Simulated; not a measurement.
Single-point calculation of LaAl$_{5}$Ni$_{2}$

LaAl$_{5}$Ni$_{2}$ (Immm, 8 atoms in the cell), computed with DFT PBE, scalar-relativistic, plane waves, PAW, spin-polarised.

The structure derives from a Materials Project entry. Figures and captions count atoms from 1; the log counts them from 0 in places.

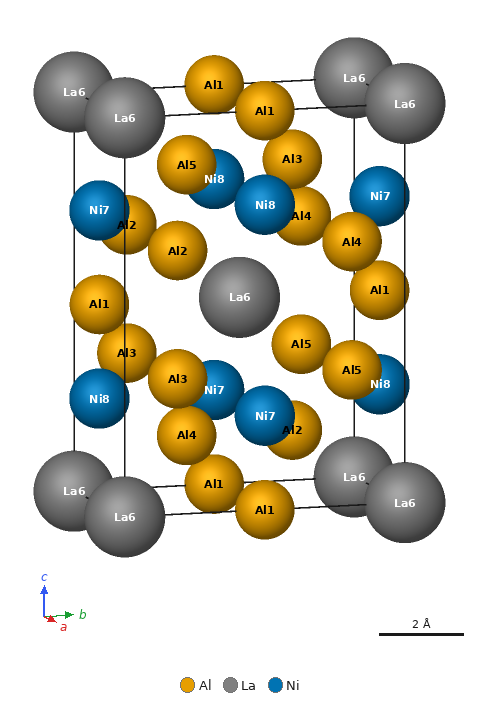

Figure 1. The input geometry (spheres-only view of the cell 2 times as large as that of the calculation, set on its symmetry axes, seen slightly off an axis; atoms are numbered from 1 in the order of the input). An atom can appear more than once, as a periodic image.

## Input file
```yaml
crystal:
  lattice:
    - [-2.00892429, 3.51874733, 4.84146247]
    - [2.00892429, -3.51874733, 4.84146247]
    - [2.00892429, 3.51874733, -4.84146247]
  atoms:
    - { symbol: Al, position: [0.5, 0.0, 0.5] }
    - { symbol: Al, position: [0.84933681, 0.6607177, 0.18861911] }
    - { symbol: Al, position: [0.52790141, 0.3392823, 0.18861911] }
    - { symbol: Al, position: [0.47209859, 0.6607177, 0.81138089] }
    - { symbol: Al, position: [0.15066319, 0.3392823, 0.81138089] }
    - { symbol: La, position: [0.0, 0.0, 0.0] }
    - { symbol: Ni, position: [0.73571632, 0.23571632, 0.5], spin: 0.8 }
    - { symbol: Ni, position: [0.26428368, 0.76428368, 0.5], spin: 0.8 }
basis:
  ecutwfc: 420
kpoints:
  mp_grid: { grid: [6, 6, 6] }
hamiltonian:
  xc: pbe
scf:
  occupations: { method: gaussian, width: 0.1 }
  lower_state_search: "off"
output:
  forces: true
  stress: true
  eigenvalues: true
  populations: true
magnetization:
  spin_polarized: true
```

Run on 8 threads of Arm Neoverse V2, 24 GiB of memory available, shared host.

Launch command:
```bash
dft run input.yaml --threads 8 --pin off --max-ram 14336MiB --backend cpu --events-out ev --progress --plain --runs-dir out
```

## Output
```
La: projections on atomic orbitals take those of the free atom [Kr 4d10] 4f0 5s2 5p6 5d1 6s2, of charge +0.00 (hamiltonian.pseudopotentials.projection_atoms); the dataset's partial waves leave at most 1.9e-5 of an orbital's norm unspanned inside its sphere
Engine: dft, aarch64-unknown-linux-gnu
Pseudopotentials: kind: paw
Pseudopotential: Al, paw, valence charge 3, recommended cutoff 420 eV (normal), Al.paw
Pseudopotential: La, paw, valence charge 11, recommended cutoff 420 eV (normal), La.paw
Pseudopotential: Ni, paw, valence charge 18, recommended cutoff 420 eV (normal), Ni.paw
Functional definition: PBE
  parameter kappa = 0.804
  parameter beta = 0.06672455060314922
  exchange = pbe_x(kappa = kappa, mu = beta*pi^2/3)
  correlation = pbe_c(beta = beta)
Crystal: 8 atoms, lattice volume = 136.895 Å³
Basis set: ecut = 420 eV, 2693 PW (Γ), exchange–correlation on 90×90×90 points (8 copies of the dense FFT grid, shifted against one another)
Bands: 40, of which v1, the nominal top of the filled ones, is band 31 counted from 1 (30 counted from 0)
Symmetry: 8 space group operations
Space group: Immm (ITA 71), of the structure as read, at distance tolerance 5.2e-5 Å
Magnetic group: BNS 71.533 (UNI 631), of the structure as read, at distance tolerance 5.2e-5 Å
k-points: 46 of 216
Non-local potential: Al, projectors of the file, l = 0: 2, l = 1: 2, l = 2: 1
Non-local potential: La, projectors of the file, l = 0: 3, l = 1: 2, l = 2: 2, l = 3: 3
Non-local potential: Ni, projectors of the file, l = 0: 3, l = 1: 2, l = 2: 3, l = 3: 1
PAW form: soft (Blöchl's): semilocal exchange-correlation on the pseudo side does not see the compensation charge
PAW one-centre angular grid: Al, 110 points (default); XC on 64 Gauss nodes
PAW one-centre angular grid: La, 590 points (default); XC on 64 Gauss nodes
PAW one-centre angular grid: Ni, 590 points (default); XC on 64 Gauss nodes
Initial density: superposition of atomic densities (chi_scale 0.1, normalization cell, long waves kept (reshape's long-wave potential 0.00 eV rms))
Starting moments: Σ|m| = 1.6 μB on 2 of 8 sites
Initial wavefunctions: pseudopotential atomic-orbital guess
Functional: x = pbe(κ = 0.804, μ = 0.2195149727645171), c = pbe(β = 0.06672455060314922)
SCF iter   1: F=—  HF=-20622.741931 eV  |F-HF|=—  |Δ(HF+E_count)|=         —  Δρ=4.19e-2 (↑2.99e-2 ↓4.19e-2)  dr2=3.92e0  dr2_m=1.29e0  M=0.284 μB ∫|m|=0.473 μB  β_m=0.30  ethr=3.10e-3  ⟨swp⟩=6.4  Hψ=15247  notcnv=0
preconditioner: auto → Kerker (q_TF=auto, 2.391 Å⁻¹)  [metal: Δε(μ)=0.010 eV  Ē_g=6.930 eV  σ=0.100 eV  W_gap=0.06  n_scr=32 (ndim 8)  ℏωp=21.1 eV  f_vac=0.000  D(μ)=2.87/eV (n_scr^D=16)]
spin=Collinear: Kerker preconditioning applied to the charge; magnetization (m = ρ↑ − ρ↓) channel mixes plain (no charge-response kernel on spin).
SCF iter   2: F=—  HF=-20622.459078 eV  |F-HF|=—  |Δ(HF+E_count)|=   2.83e-1  Δρ=3.03e-2 (↑3.03e-2 ↓2.47e-2)  dr2=1.98e0  dr2_m=7.21e-1  M=0.251 μB ∫|m|=0.426 μB  β_m=0.30  ethr=3.10e-3  ⟨swp⟩=2.0  Hψ=4943  notcnv=0  defer=278
SCF iter   3: F=—  HF=-20622.047724 eV  |F-HF|=—  |Δ(HF+E_count)|=   4.11e-1  Δρ=3.25e-2 (↑9.00e-3 ↓3.25e-2)  dr2=1.41e0  dr2_m=4.73e-1  M=0.186 μB ∫|m|=0.329 μB  β_m=0.30  ethr=3.10e-3  ⟨swp⟩=2.1  Hψ=5125  notcnv=0  defer=278
SCF iter   4: F=—  HF=-20621.829595 eV  |F-HF|=—  |Δ(HF+E_count)|=   2.18e-1  Δρ=1.74e-2 (↑1.74e-2 ↓1.08e-2)  dr2=8.17e-2  dr2_m=2.47e-1  M=0.175 μB ∫|m|=0.318 μB  β_m=0.30  ethr=2.27e-3  ⟨swp⟩=2.9  Hψ=6457  notcnv=0  defer=275
SCF iter   5: F=—  HF=-20621.850751 eV  |F-HF|=—  |Δ(HF+E_count)|=   2.12e-2  Δρ=1.31e-2 (↑1.31e-2 ↓9.84e-3)  dr2=2.58e-2  dr2_m=1.63e-1  M=0.138 μB ∫|m|=0.262 μB  β_m=0.30  ethr=1.32e-4  ⟨swp⟩=1.8  Hψ=4589  notcnv=0  defer=267
SCF iter   6: F=—  HF=-20621.867317 eV  |F-HF|=—  |Δ(HF+E_count)|=   1.66e-2  Δρ=1.06e-2 (↑1.06e-2 ↓7.80e-3)  dr2=1.09e-2  dr2_m=1.06e-1  M=0.109 μB ∫|m|=0.219 μB  β_m=0.30  ethr=4.15e-5  ⟨swp⟩=2.0  Hψ=6170  notcnv=0  defer=267
SCF iter   7: F=—  HF=-20621.871941 eV  |F-HF|=—  |Δ(HF+E_count)|=   4.62e-3  Δρ=7.94e-3 (↑7.08e-3 ↓7.94e-3)  dr2=8.56e-4  dr2_m=7.08e-2  M=0.086 μB ∫|m|=0.179 μB  β_m=0.30  ethr=1.76e-5  ⟨swp⟩=1.5  Hψ=4133  notcnv=0  defer=267
SCF iter   8: F=—  HF=-20621.876630 eV  |F-HF|=—  |Δ(HF+E_count)|=   4.69e-3  Δρ=6.48e-3 (↑5.65e-3 ↓6.48e-3)  dr2=7.59e-4  dr2_m=4.62e-2  M=0.069 μB ∫|m|=0.149 μB  β_m=0.30  ethr=1.38e-6  ⟨swp⟩=2.0  Hψ=6161  notcnv=0  defer=267
SCF iter   9: F=—  HF=-20621.879394 eV  |F-HF|=—  |Δ(HF+E_count)|=   2.76e-3  Δρ=5.23e-3 (↑4.59e-3 ↓5.23e-3)  dr2=4.83e-4  dr2_m=3.02e-2  M=0.055 μB ∫|m|=0.124 μB  β_m=0.30  ethr=1.22e-6  ⟨swp⟩=2.0  Hψ=4640  notcnv=0  defer=267
Mixer restart at iter 9: flushing history
spin-set hold released at iteration 9 (site moments contracting): the magnetisation degrees of freedom join the quasi-Newton model from the next iteration; the mixer history was flushed
SCF iter  10: F=—  HF=-20621.881153 eV  |F-HF|=—  |Δ(HF+E_count)|=   1.76e-3  Δρ=4.04e-3 (↑4.04e-3 ↓3.90e-3)  dr2=1.98e-5  dr2_m=1.98e-2  M=0.044 μB ∫|m|=0.103 μB  β_m=0.57  ethr=7.80e-7  ⟨swp⟩=1.5  Hψ=4134  notcnv=0  defer=267
SCF iter  11: F=—  HF=-20621.889543 eV  |F-HF|=—  |Δ(HF+E_count)|=   8.39e-3  Δρ=4.63e-3 (↑2.77e-3 ↓4.63e-3)  dr2=5.34e-2  dr2_m=1.09e-3  M=0.009 μB ∫|m|=0.029 μB  β_m=0.65  ethr=3.19e-8  ⟨swp⟩=3.6  Hψ=10184  notcnv=0  defer=275
SCF iter  12: F=—  HF=-20621.884550 eV  |F-HF|=—  |Δ(HF+E_count)|=   4.99e-3  Δρ=3.45e-4 (↑3.45e-4 ↓2.14e-4)  dr2=3.00e-4  dr2_m=1.13e-5  M=-0.000 μB ∫|m|=0.008 μB  β_m=0.82  ethr=3.19e-8  ⟨swp⟩=3.8  Hψ=10327  notcnv=0  defer=272
SCF iter  13: F=—  HF=-20621.884554 eV  |F-HF|=—  |Δ(HF+E_count)|=   3.50e-6  Δρ=1.77e-4 (↑1.77e-4 ↓1.27e-4)  dr2=9.09e-5  dr2_m=1.59e-6  M=0.000 μB ∫|m|=0.003 μB  β_m=0.90  ethr=3.19e-8  ⟨swp⟩=2.0  Hψ=5327  notcnv=0  defer=273
SCF iter  14: F=—  HF=-20621.884535 eV  |F-HF|=—  |Δ(HF+E_count)|=   1.86e-5  Δρ=3.08e-5 (↑2.03e-5 ↓3.08e-5)  dr2=2.54e-6  dr2_m=6.94e-8  M=0.000 μB ∫|m|=0.001 μB  β_m=0.95  ethr=3.19e-8  ⟨swp⟩=2.0  Hψ=5089  notcnv=0  defer=273
iter 15 did not close the SCF: its close was put off for a magnetic moment that had not settled (scf_convergence_deferred on its scf_iter line)
SCF iter  15: F=-20621.884535 eV  HF=-20621.884535 eV  |F-HF|=1.08e-7  |Δ(HF+E_count)|=   1.39e-8  Δρ=6.87e-6 (↑3.21e-6 ↓6.87e-6)  dr2=9.26e-8  dr2_m=6.90e-9  M=0.000 μB ∫|m|=0.000 μB  β_m=0.87  ethr=1.61e-10  ⟨swp⟩=10.5  Hψ=17661  notcnv=0
iter 16 did not close the SCF: its close was put off for a magnetic moment that had not settled (scf_convergence_deferred on its scf_iter line)
SCF iter  16: F=-20621.884535 eV  HF=-20621.884535 eV  |F-HF|=2.08e-9  |Δ(HF+E_count)|=  8.04e-10  Δρ=1.32e-6 (↑1.32e-6 ↓7.42e-7)  dr2=3.70e-9  dr2_m=3.08e-10  M=0.000 μB ∫|m|=0.000 μB  β_m=0.93  ethr=1.49e-10  ⟨swp⟩=2.7  Hψ=11381  notcnv=0
SCF iter  17: F=-20621.884535 eV  HF=-20621.884535 eV  |F-HF|=3.64e-11  |Δ(HF+E_count)|=  8.99e-10  Δρ=1.95e-7 (↑1.95e-7 ↓1.63e-7)  dr2=7.94e-11  dr2_m=1.14e-11  M=0.000 μB ∫|m|=0.000 μB  ethr=5.96e-12  ⟨swp⟩=1.0  Hψ=9203  notcnv=0
WARN: the starting moments were not kept: the SCF closed with an absolute magnetisation of 1.3e-5 μB, where they sum to 1.6 μB in size (2 sites). That is at most 0.1 of that sum. Measured as dr2_m measures the in/out step, that magnetisation stands 7.9e-12 eV from none, at or under the dr2_threshold of 1.0e-7 eV: it is no larger than a step whose dr2_m would equal this threshold. The system may hold no moment; this SCF shows only that its start led to no more than that. To try another start: raise the starting moments (crystal.atoms[].spin, magnetization.per_species, magnetization.initial_magnetization, or on a non-collinear deck that types none of these the spinor_matrix: blocks that start its atoms; where the total moment is fixed, keep their sum and leave initial_magnetization as it is; typed ones take the place of any that the run laid by itself, positive ones on a crystal's lanthanoids without a Hubbard term where scf.initial_density.shell_occupations: [] is typed) or, if the notice of its spin-set hold's release reads "site moments contracting" or "site moments show no strong build", lengthen the hold (scf.mixing.spin_hold: { on: { confirm: 4 } }). Each may lead to a state that holds a moment. A second SCF, from the converged charge density, with the starting moments and any scf.initial_density.shell_occupations laid on it anew, would have followed, and was not run: the deck does not ask for one (magnetization.retry_lost_moments is false, the default). To let it run, set magnetization.retry_lost_moments: true and run the deck again, where that key's refused combinations let it; where memory then withholds it, that run's warning says so.
SCF 1 converged in 17 iterations: F = -20621.884535 eV  dr2 = 7.94e-11
  greatest PAW one-centre occupation: 1.000 electrons in one spin orbital (limit 2), on the Ni atom at site 7 (counted from 0), in its partial waves of l = 1
```

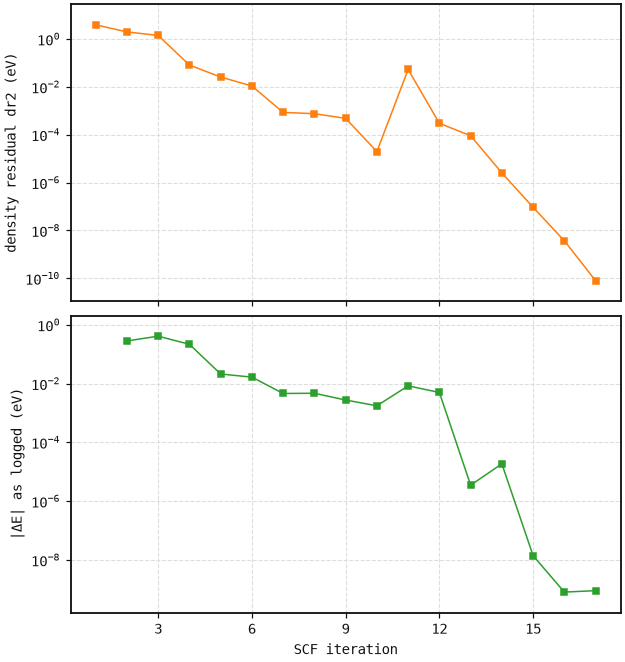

Figure 2. Convergence of the self-consistent field: density residual dr2 and size of the energy change against the SCF iteration. The residual comes down, with one marked jump up, by a factor of about 2.5 × 10³, at step 11.

```
SCF converged after 17 iterations
Magnetization: 0.0000 μB (31.0000 up, 31.0000 down)
Absolute magnetization: 0.0000 μB (∫|ρ↑−ρ↓|, with the PAW one-centre terms)
Spin contamination: 0.0000 ħ² per cell (⟨S²⟩ above its minimum at these occupations)
Per-site moments (μB) at R_I (Å): [(-7.781349334012951e-9, 0.941499666398371), (-5.634266073296304e-8, 0.9940846133496741), (-5.6342660801488496e-8, 0.9940846133496741), (-5.634266090140682e-8, 0.9940846133496744), (-5.634266081404359e-8, 0.9940846133496741), (1.5800723118949883e-6, 1.3420177391483832), (4.298464933299758e-7, 0.941499666398371), (4.298464933452301e-7, 0.941499666398371)]
Free energy (F): -20621.884535 eV
Harris-Foulkes:  -20621.884535 eV  (|F-HF|=3.64e-11)
Internal energy: -20621.867786 eV  (E = F + TS)
E sigma→0 (E₀):  -20621.876161 eV
Entropy (-TS):   -0.016749 eV (-2.094 meV/atom)
Fermi energy:    10.422795 eV
--- Per-component energies (eV) ---
  E_band       = -813.882910
  E_kinetic    = 878.928643
  E_local      = -11110.074211  (includes V_loc(G=0)·N_el)
  E_nonlocal   = 1415.764022
  E_hartree    = 4825.838762
  E_xc         = -510.671142
  E_vxc        = -515.085942  (∫ρ·V_xc dr)
  E_paw        = -11014.183942  (= ΣΔE_a)
  E_vpaw       = -1135.095138  (= ΣTr[D̂ρ^β])
  E_aug_tail   = 0.001022  (compensation charges beyond the density's cutoff)
  E_ewald      = -5107.470939
  E_smearing   = -0.016749  (= −TS)
  E_closure    = 0.000000  (closes the sum)
  Σ components = -20621.884535   (vs F -20621.884535, Δ=0.00e0)
--- Forces (eV/Å), atoms counted from 1 ---
  atom   1  Al     0.00000000     0.00000000    -0.00000000
  atom   2  Al     0.00000000     0.07455660    -0.07032609
  atom   3  Al     0.00000000     0.07455660     0.07032609
  atom   4  Al     0.00000000    -0.07455660    -0.07032609
  atom   5  Al     0.00000000    -0.07455660     0.07032609
  atom   6  La     0.00000000     0.00000000     0.00000000
  atom   7  Ni     0.00000000     0.00000000     0.08498782
  atom   8  Ni     0.00000000     0.00000000    -0.08498782
  max |Σ_I F_I| component: 4.16e-17 eV/Å
--- Stress (GPa, compression-positive) ---
        1.047310       0.000000       0.000000
        0.000000       1.274486       0.000000
        0.000000       0.000000       0.938747
  P = ⅓ Tr σ = 1.0868 GPa (10.868 kbar)
--- Band table (eV; the first three rows and the last of 92) ---
  k-point 0 ↑: bands = ["-92.9249", "-92.9249", "-53.3694", "-53.3691", "-53.3308", "-53.3306", "-53.2742", "-53.2742", "-22.0620", "-5.9667", "-5.8367", "-5.5526", "0.6339", "4.3627", "4.4924", "5.1883", "6.0111", "7.2874", "7.4978", "7.7255", "7.8355", "8.1818", "8.1855", "8.2143", "8.2455", "8.3334", "8.9172", "9.0843", "9.2619", "9.5373", "10.8810", "11.2928", "11.3793", "11.7313", "12.4219", "12.4717", "12.5544", "12.6248", "12.6302", "12.8449"]
  k-point 1 ↑: bands = ["-92.9249", "-92.9249", "-53.3693", "-53.3691", "-53.3308", "-53.3305", "-53.2743", "-53.2742", "-22.0545", "-5.9520", "-5.8228", "-5.6736", "0.9894", "3.9497", "5.2110", "5.3917", "6.0947", "7.0328", "7.2228", "7.4018", "7.6562", "7.9969", "8.1576", "8.1836", "8.3215", "8.3887", "8.7072", "8.9491", "9.2172", "9.6284", "9.8961", "10.1286", "12.1769", "12.3014", "12.4915", "12.4968", "12.5749", "12.5856", "12.6264", "12.8206"]
  k-point 2 ↑: bands = ["-92.9249", "-92.9249", "-53.3693", "-53.3692", "-53.3308", "-53.3305", "-53.2744", "-53.2743", "-22.0395", "-5.9218", "-5.9011", "-5.7943", "1.9622", "4.0299", "5.0236", "5.5597", "5.6201", "6.9454", "6.9546", "7.0024", "7.9013", "7.9401", "8.0944", "8.2305", "8.3330", "8.3611", "8.6016", "8.7789", "9.0133", "9.1834", "9.5031", "9.7878", "12.0554", "12.2017", "12.2991", "12.4672", "12.5497", "12.6709", "12.6975", "13.1880"]
  k-point 45 ↓: bands = ["-92.9249", "-92.9249", "-53.3694", "-53.3691", "-53.3308", "-53.3305", "-53.2742", "-53.2742", "-22.0616", "-5.9801", "-5.8714", "-5.5538", "1.8717", "2.1396", "4.0896", "5.9009", "7.0597", "7.1831", "7.3914", "7.5961", "7.8383", "7.8424", "7.9092", "8.0556", "8.2156", "8.3224", "9.4786", "9.7654", "10.4630", "10.7514", "10.9358", "11.5126", "11.8427", "12.1519", "12.2422", "12.4289", "12.4744", "12.5205", "12.5285", "12.5371"]
--- Löwdin populations: 8 sites ---
  site symbol       q [e]    m [muB]
     0     Al      3.0762     0.0000
     1     Al      3.1661     0.0000
     2     Al      3.1661     0.0000
     3     Al      3.1661     0.0000
     4     Al      3.1661     0.0000
     5     La     10.7708     0.0000
     6     Ni     17.5258     0.0000
     7     Ni     17.5258     0.0000
  spilling = 0.007047 (of n_electrons = 62.000000)
```

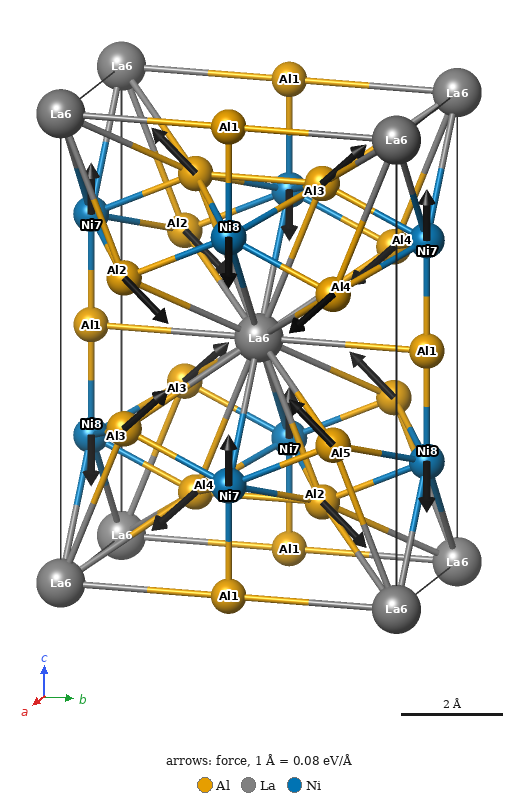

Figure 3. Forces on the atoms as black arrows (ball-and-stick view of the cell 2 times as large as that of the calculation, set on its symmetry axes, seen slightly off an axis; atoms are numbered from 1 in the order of the input). The largest act on Al2, Al3, Al4, Al5 (0.10 eV/Å); Ni7, Ni8 (0.08 eV/Å). The geometry is not a stationary point of this energy.

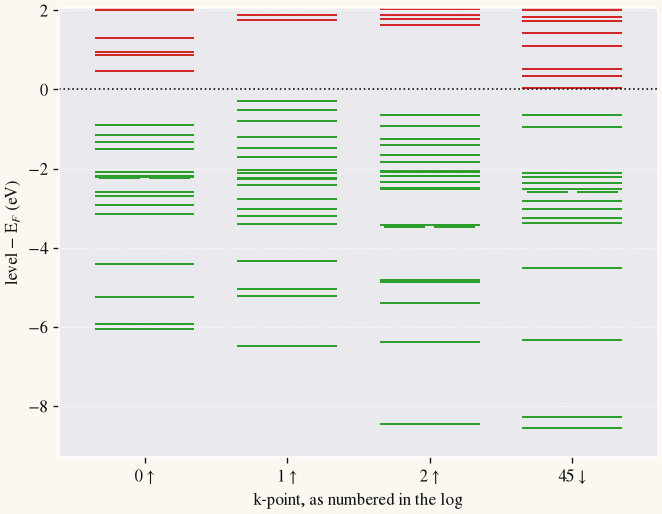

Figure 4. Kohn–Sham levels near the Fermi level (dotted) at the few k-points that the log prints; levels within 0.02 eV of each other stand side by side. The system is metallic on the full mesh.

## Key numbers

- outcome: converged
- space group (tolerance 0.01 Å): Immm (71)
- electrons treated: 62
- free energy: −20621.8845 eV
- Fermi energy: 10.423 eV
- gap on the k-point mesh: none (metallic)
- net moment of the cell: 0.00 μB
- integrated absolute moment: 0.00 μB
- pressure: 1.09 GPa
- largest force (length of the vector): 0.102 eV/Å
- wall time: 7.2 s (CPU time 51 s)
- peak memory: 0.9 GiB

## Notes

The electronic state found may not be the lowest one. Warnings of the run: some starting moments were not kept.
